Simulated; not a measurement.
# Formation energy of V_O(1) in CaWO₄

An O vacancy (V_O(1)) in CaWO₄ (C2/c), in a supercell of 96 atoms, by PBEsol. The number in brackets tells inequivalent sites apart, in the order of the run's input. Formation energies are given with chemical potentials of the pure elements. For O this is the O-rich limit, where the defect costs the most; other conditions shift all charge states alike. Each straight piece belongs to one charge state, whose charge is the slope; dots mark the transition levels.

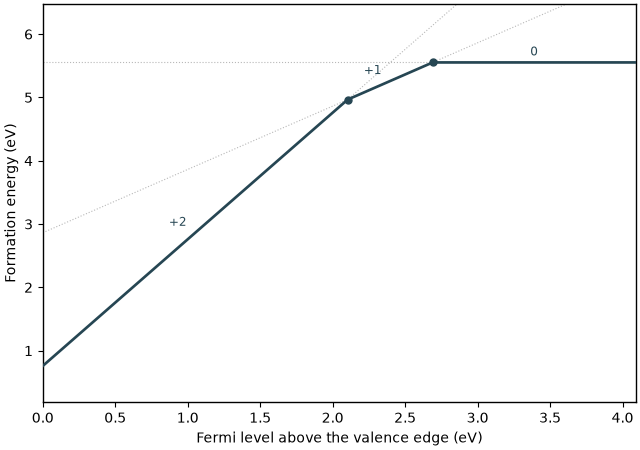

As the Fermi level rises through the gap, the lowest state goes +2 → +1 → 0. The transition levels are ε(+2/+1) = 2.10 eV and ε(+1/0) = 2.69 eV, counted from the valence edge.

| charge state | formation energy at the valence edge (eV) | at the conduction edge (eV) |
| --- | --- | --- |
| +2 | 0.76 | 8.94 |
| +1 | 2.86 | 6.95 |
| 0 | 5.55 | 5.55 |

Charge states from +2 to −1 were run. In charge state −1 carriers would sit in a band of the host, so it is left out. Charged states carry corrections for the periodic images and the potential's zero, of up to 0.41 eV. PBEsol gives a gap of 4.09 eV, probably less than the measured one, and it can misplace deep levels by an eV or more.

Unless a measurement is named, the values are calculated.

Measured cost of this study's runs, whether or not they are used above, on shared hosts:

| run | level | formula | atoms | charge | k-mesh | cutoff | hardware | wall time |
| --- | --- | --- | --- | --- | --- | --- | --- | --- |
| cell relaxation | PBEsol | CaWO4 | 12 | 0 | 6×6×7 | 420 eV | 32 threads of Arm Neoverse V2 | 19 s |
| DFPT phonons | PBEsol | CaWO4 | 12 | 0 | 5×5×7 | 420 eV | 32 threads of Arm Neoverse V2 | 81 s |
| relaxation of atoms | PBEsol, spin-polarised | Ca16W16O63 | 95 | -1 | 1×1×1 | 420 eV | 1 × NVIDIA GB200 with 32 threads of Arm Neoverse V2 | 8.7 s |
| relaxation of atoms | PBEsol | Ca16W16O63 | 95 | 0 | 1×1×1 | 420 eV | 1 × NVIDIA GB200 with 32 threads of Arm Neoverse V2 | 6.4 s |
| relaxation of atoms | PBEsol, spin-polarised | Ca16W16O63 | 95 | +1 | 1×1×1 | 420 eV | 1 × NVIDIA GB200 with 32 threads of Arm Neoverse V2 | 6.9 s |
| relaxation of atoms | PBEsol | Ca16W16O63 | 95 | +2 | 1×1×1 | 420 eV | 1 × NVIDIA GB200 with 32 threads of Arm Neoverse V2 | 14 s |
| relaxation of atoms and bands | PBEsol | CaWO4 | 24 | 0 | 1×2×2 | 420 eV | 32 threads of Arm Neoverse V2 | 22 s |
| place-levels (post-processing) | PBEsol | Ca16W16O63 | 95 | 0 | – | – | 32 threads of Arm Neoverse V2 | 0.14 s |

Each time is that of one step. Some steps read the files of earlier runs, which need not all be listed here.
